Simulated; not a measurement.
# The interstitial B_i (void) in SiO2 (P3_121) at charge +2, part 2 of 2

One charge state (+2) of a interstitial in SiO2 (P3_121), run in a cell of 72 host atoms with 1 B put in.

Plane-wave PAW DFT, r2SCAN; relaxation and single points of a defect supercell at fixed charge in a uniform background.

So far: Set-up; Geometry, r2SCAN.

## 2. Geometry, r2SCAN (continued)

Level of this step: plane-wave PAW DFT, r2SCAN; relaxation of all atoms of a defect supercell at fixed charge in a uniform background; PAW set soft_1.

Relaxation path:

```tsv
step	energy less that of the first step (eV)	largest force component (eV/Å)
1	0.0000	3.8797
2	-1.9393	3.2270
3	-3.9439	2.2421
4	-4.6450	1.9567
5	-5.9252	2.1149
6	-6.4478	1.5447
7	-6.6992	1.2829
8	-6.6365	1.1598
9	-6.8687	0.2493
10	-6.8755	0.0803
11	-6.8760	0.0289
12	-6.8761	0.0069
```

Relaxation step 8 was tried and not accepted.

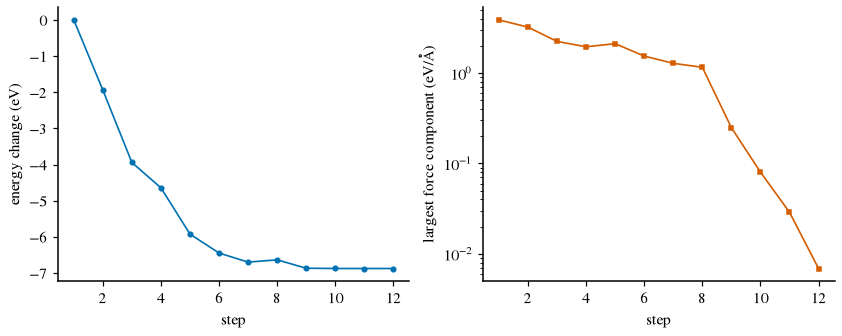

Energy and largest force along the relaxation.

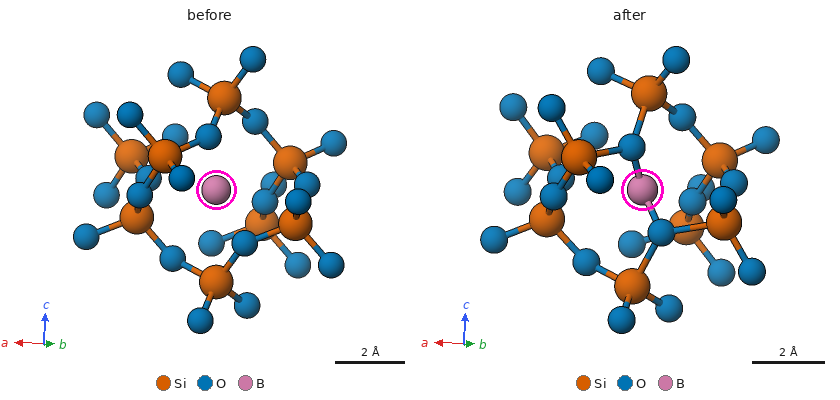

Before and after: the atoms that start within 5 Å of the centre. B73, which moves most, is ringed if it is among them.

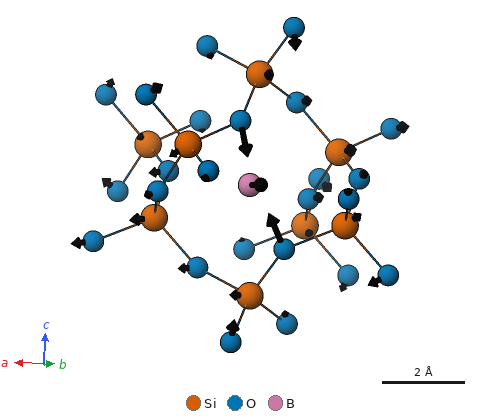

Displacements in the relaxation from the typed sites near the centre, exaggerated, the mean shift taken out; the longest in the cell stands for 0.68 Å.

The atoms that moved most (Å, from the sites as typed, ahead of the random displacement, the mean shift of all atoms taken out):

```tsv
atom	dx	dy	dz	length
B73	-0.350	0.582	0.002	0.679
O6	-0.012	-0.250	-0.369	0.446
O54	0.220	-0.105	0.365	0.439
O45	-0.058	0.102	-0.205	0.237
O15	-0.057	0.100	0.200	0.231
Si1	0.211	-0.023	-0.028	0.214
Si39	-0.078	-0.195	0.031	0.212
O52	0.138	0.159	0.004	0.211
```

The largest force component ends at 0.0069 eV/Å, within the tolerance of 0.02 eV/Å. The energy fell by 6.88 eV, counted from the randomly displaced start.

Neighbours of B73 at the end:

```tsv
atom	distance (Å)
O6	1.424
O54	1.426
O43	2.578
O5	2.622
Si37	2.624
Si21	2.644
O44	2.678
O13	2.682
Si2	2.714
Si11	2.718
```

Among the atoms that came to bonding distance: O6–B73 1.42 Å (from 2.26); O54–B73 1.43 Å (from 2.26).

## 3. Levels and charges at this geometry

The relaxed structure is kept and the sampling changed to a 2×2×2 shifted mesh. This run also reports how far each state near the gap is spread, and the spin density at the nuclei.

The sampling is now a 2×2×2 shifted mesh.

qp2_M1.point/input.yaml

```yaml
crystal:
  checkpoint: "../qp2_M1.relax.run"
  host: checkpoint
total_charge: 2
basis:
  ecutwfc: 500
  xc_grid: 2
hamiltonian:
  xc: r2scan
  pseudopotentials: { kind: paw, paw: { folder: soft_1 } }
kpoints:
  mp_grid: { grid: [2, 2, 2], shift: [0.5, 0.5, 0.5] }
magnetization:
  spin_polarized: true
  initial_magnetization: 1
  spin_locking: { lock_magnetization: hard }
scf:
  occupations: { method: fermi_dirac, width: 0.01 }
  max_iter: 80
output:
  forces: true
  eigenvalues: true
  charged_corrections:
    epsilon: [2.49, 2.49, 2.52]
    static_epsilon: [4.64, 4.64, 4.86]
    defect_position: [1.0, 0.173454, 0.083333]
  eigenstates: { localisation: true }
  populations: true
  efg: {}
checkpoint:
  read: "../qp2_M1.relax.run"
  write: "../qp2_M1.point.run"
  compress: false
  write_wavefunctions: false
  write_every: 100000
```

The run is started by

```console
$ dft run input.yaml --threads 4 --pin off --max-ram 15073MiB --backend cpu --events-out ev --progress --plain --runs-dir out
```

Numbers of over 12 decimals in the logs are rounded to 6 here.

What it wrote:

```text
[...]
crystal.checkpoint: the structure is that of <dir>, a `relax` run, at its step 12: its result, under r2scan at a charge of 2 e; 73 atoms read, 0 with a starting moment; crystal.structure_sha256 for this input is
[...]
Crystal: 73 atoms, lattice volume = 908.797 Å³
Basis set: ecut = 500 eV, 23025 PW (Γ), exchange–correlation on 144×144×160 points (8 copies of the dense FFT grid, shifted against one another)
Bands: 266, of which v1, the nominal top of the filled ones, is band 193 counted from 1 (192 counted from 0)
Symmetry: 1 space group operations
[...]
k-points: 4 of 8 (time reversal used)
[...]
Stability of the state it starts from, as read at its close in the collinear treatment: not read, because the mixer in use, unlike msr1, does not test its closes by its own steps (another_mixer); its run was given moments
Starting moments: Σ|m| = 1 μB on 73 of 73 sites; this step starts from the density that it was given
[...]
SCF iter   5: F=-42884.450058 eV  HF=-42884.450058 eV  |F-HF|=5.88e-9  |Δ(HF+E_count)|=   6.33e-8  Δρ=1.62e-6 (↑1.62e-6 ↓1.54e-6)  dr2=7.81e-8  dr2_τ=7.00e-10  dr2_m=8.43e-10  M=1.000 μB ∫|m|=1.067 μB  ethr=2.60e-11  ⟨swp⟩=8.2  Hψ=9324  notcnv=0
SCF 1 converged in 5 iterations: F = -42884.450058 eV  dr2 = 7.81e-8
[...]
this state was not tested for a lower state beside it, because the mixer in use, unlike msr1, does not test its closes by its own steps (another_mixer; see scf.mixing.algorithm and scf.lower_state_search)
SCF converged after 5 iterations
Magnetization: 1.0000 μB (193.0000 up, 192.0000 down)
Absolute magnetization: 1.0673 μB (∫|ρ↑−ρ↓|, with the PAW one-centre terms)
[...]
Per-site moments (μB) at R_I (Å): [(-0.00044249, 0.659530), (-3.0998894215337055e-5, 0.652868), (0.000296658, 0.663565), [... 70 left out ...]
Free energy (F): -42884.450058 eV
[...]
Internal energy: -42884.450058 eV  (E = F + TS)
E sigma→0 (E₀):  -42884.450058 eV
Fermi energy:    5.306356 (↑ 5.306356, ↓ 4.804940) eV
[...]
--- Forces (eV/Å), atoms counted from 1 ---
  atom   1  Si     0.00038738    -0.00556427     0.00072870
  atom   2  Si    -0.00342409    -0.00831419     0.00411068
  [... 3 atoms left out ...]
  atom   6  O      0.00356982     0.00193926    -0.00444400
  atom   7  O     -0.00376920     0.00465581    -0.00871632
  [... 3 atoms left out ...]
  atom  11  Si    -0.00134091    -0.00559232    -0.00989136
  [... 1 atom left out ...]
  atom  13  O      0.00305218     0.00046665     0.00541762
  [... 25 atoms left out ...]
  atom  39  Si     0.00032304    -0.00623027     0.00767498
  [... 4 atoms left out ...]
  atom  44  O      0.00603346     0.00839928     0.00068220
  [... 9 atoms left out ...]
  atom  54  O      0.00205388    -0.00139435     0.00555387
  [... 4 atoms left out ...]
  atom  59  O      0.00043854     0.00176150    -0.00302489
  [... 13 atoms left out ...]
  atom  73  B      0.00389195    -0.00021064     0.00108031
  max |Σ_I F_I| component: 1.76e-3 eV/Å
--- PAW observables at the nuclei: V_zz in 10²¹ V/m², potentials from the cell's mean, atoms counted from 1 ---
  atom   1  Si V_zz =    +2.235825   η = 0.6354   by run symmetry: allowed
            electrostatic potential = -1353.739074 V   contact ρ = 12844.963941 e/Å³   contact ρ_s (e/Å³): all electrons -0.018306, valence -0.017582
  [... 8 lines on atoms farther from the defect left out ...]
  atom   6  O  V_zz =   -10.614711   η = 0.1182   by run symmetry: allowed
[...]
atom   7  O  V_zz =    +9.068482   η = 0.2427   by run symmetry: allowed
[...]
atom  11  Si V_zz =    +7.134149   η = 0.2012   by run symmetry: allowed
[...]
atom  13  O  V_zz =    +9.439919   η = 0.2726   by run symmetry: allowed
[...]
atom  39  Si V_zz =    +2.276888   η = 0.6071   by run symmetry: allowed
[...]
atom  44  O  V_zz =    +9.434556   η = 0.2786   by run symmetry: allowed
[...]
atom  54  O  V_zz =   -10.677992   η = 0.1172   by run symmetry: allowed
[...]
atom  59  O  V_zz =    +9.076002   η = 0.2296   by run symmetry: allowed
[...]
atom  73  B  V_zz =    +3.723700   η = 0.3680   by run symmetry: allowed
[...]
F Makov-Payne    = n/a  (the rows are of the electrons' constant alone; dft place-levels tells what screens the charge)
[...]
--- Band table (eV; the first three rows and the last of 8) ---
[...]
[... further k-points left out ...]
--- Löwdin populations: 73 sites ---
  site symbol       q [e]    m [muB]
     0     Si      2.1972     0.0006
     1     Si      2.1785    -0.0020
  [... 3 atoms left out ...]
     5      O      6.5400     0.0387
     6      O      6.7786     0.0147
  [... 3 atoms left out ...]
    10     Si      2.1786    -0.0018
  [... 1 atom left out ...]
    12      O      6.7602     0.0145
  [... 25 atoms left out ...]
    38     Si      2.1973     0.0006
  [... 4 atoms left out ...]
    43      O      6.7597     0.0159
  [... 9 atoms left out ...]
    53      O      6.5416     0.0399
  [... 4 atoms left out ...]
    58      O      6.7782     0.0162
  [... 13 atoms left out ...]
    72      B      2.5068     0.8225
  spilling = 0.013497 (of n_electrons = 385.000000)
```

Elapsed: 4.1 min, on 4 threads of Arm Neoverse V2, shared host; peak memory 6.2 GiB.

In the SCF lines HF is the Harris–Foulkes energy and dr2 the Hartree energy of the density residual, in eV; the loop may stop once dr2 is under the threshold and the program's other checks hold. Hψ counts applications of the Hamiltonian.

Under r2SCAN at a 2×2×2 shifted mesh the largest force component on this structure is 0.01 eV/Å.

From eigenstates.tsv, first k-point; energies on the run's zero. The participation number counts the atoms that a state is spread over, of 73; bands count from 0.

```tsv
spin	band	energy (eV)	occupation	participation	largest share on	share
down	186	2.075	1.00	29.2	O9	0.08
down	187	2.115	1.00	28.4	O69	0.09
down	188	2.190	1.00	18.3	O32	0.13
down	189	2.213	1.00	23.1	O63	0.09
down	190	2.294	1.00	23.8	O71	0.08
down	191	2.316	1.00	22.9	O24	0.08
down	192	7.325	0.00	3.2	B73	0.55
down	193	7.936	0.00	3.1	B73	0.56
down	194	9.392	0.00	38.7	B73	0.08
down	195	9.835	0.00	36.0	Si21	0.06
down	196	10.088	0.00	40.6	Si2	0.07
up	187	2.112	1.00	28.0	O69	0.09
up	188	2.188	1.00	18.1	O32	0.13
up	189	2.212	1.00	23.0	O63	0.09
up	190	2.293	1.00	23.6	O71	0.08
up	191	2.315	1.00	22.9	O24	0.08
up	192	3.850	1.00	2.7	B73	0.59
up	193	6.763	0.00	2.7	B73	0.60
up	194	9.217	0.00	35.1	O54	0.06
up	195	9.766	0.00	37.1	Si21	0.06
up	196	10.064	0.00	40.7	Si2	0.07
up	197	10.331	0.00	56.9	Si37	0.03
```

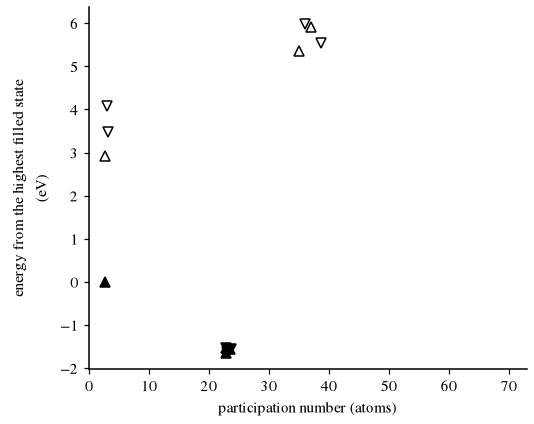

States next to the filling edge at the first k-point: energy against spread. Filled marks are occupied, open marks empty; triangles up and down are the spins.

Under r2SCAN at the first k-point of a 2×2×2 shifted mesh, the highest filled state is spin up, spread over 3 of 73 atoms, and the lowest empty one, 2.91 eV above it, is spin up, spread over 3 of 73 atoms.

Löwdin populations of the atoms near the centre, and their excess over far atoms of the same element, which can also hold differences between inequivalent host sites (the log counts sites from 0):

```tsv
atom	distance from the centre (Å)	electrons	excess
B73	0.68	2.507	-
O6	1.84	6.540	-0.243
O54	1.84	6.542	-0.241
O7	2.41	6.779	-0.004
O59	2.41	6.778	-0.004
O13	2.47	6.760	-0.022
O44	2.49	6.760	-0.023
Si39	2.66	2.197	0.011
```

The largest moments in the atoms' spheres: B73 0.21, O54 0.04, O6 0.04, O59 0.02, O44 0.02, O7 0.02 μB.

Isotropic hyperfine couplings from the contact spin densities (Fermi contact term with core polarisation, no dipolar part), the largest:

```tsv
atom	isotope	distance from the centre (Å)	contact spin density (e/Å³)	A (MHz)
B73	11B	0.68	4.46	947.4
O6	17O	1.84	0.609	-54.8
O54	17O	1.84	0.588	-52.8
O59	17O	2.41	0.280	-25.2
O7	17O	2.41	0.258	-23.2
O44	17O	2.49	0.106	-9.5
O13	17O	2.47	0.101	-9.1
O43	17O	2.75	0.0424	-3.8
O5	17O	2.77	0.0313	-2.8
Si39	29Si	2.66	-0.0210	2.8
```

## 4. Summary of results

```json
{
 "charge": "+2",
 "total moment": "1.00 μB, locked in the input",
 "energy gained in the first finished relaxation of this state as set up": "6.88 eV, from the start as set up",
 "largest displacement from the places given at the start": "0.68 Å",
 "neighbours of B73": "O 1.42, O 1.43, O 2.58, O 2.62, Si 2.62, Si 2.64, O 2.68, O 2.68 Å",
 "highest filled state at the first k-point": "spin up, spread over 3 of 73 atoms",
 "lowest empty state at the first k-point": "2.91 eV above it, spin up, spread over 3 of 73 atoms",
 "largest contact hyperfine coupling": "947 MHz (11B, B73)"
}
```

At charge +2 the cell relaxes by 6.88 eV from its start (a figure that depends in part on that start) in its first finished relaxation; after the last one (r2SCAN) atoms stand up to 0.68 Å from the places given at the start; at the first k-point the highest filled state is spread over 3 of 73 atoms and the lowest empty one lies 2.91 eV above it. The energy fell by 6.876 eV from the randomly displaced start; against the sites as typed, B73 ends farthest off, by 0.68 Å, once the mean shift is taken out. B73 ends 0.68 Å from where it was put, so the defect's name tells the start alone. Limits: r2SCAN makes the gap too small and tends to spread out bound carriers.

[Logs are printed without paths, hosts, clocks, repeated set-up lines and the standing remarks that a program may print on its own settings, such as how far it seeks lower states.]

[Hosts, paths, dates, database ids (printed as entryN), source tags and the programs' standing remarks are cut or masked in the printed files.]

[A defect's name tells the site on which it was built; relaxed atoms can leave that site.]

[For some hosts the program warned that the k-mesh of the response run may be too coarse for force constants and the static dielectric constant; such warnings are not shown here.]
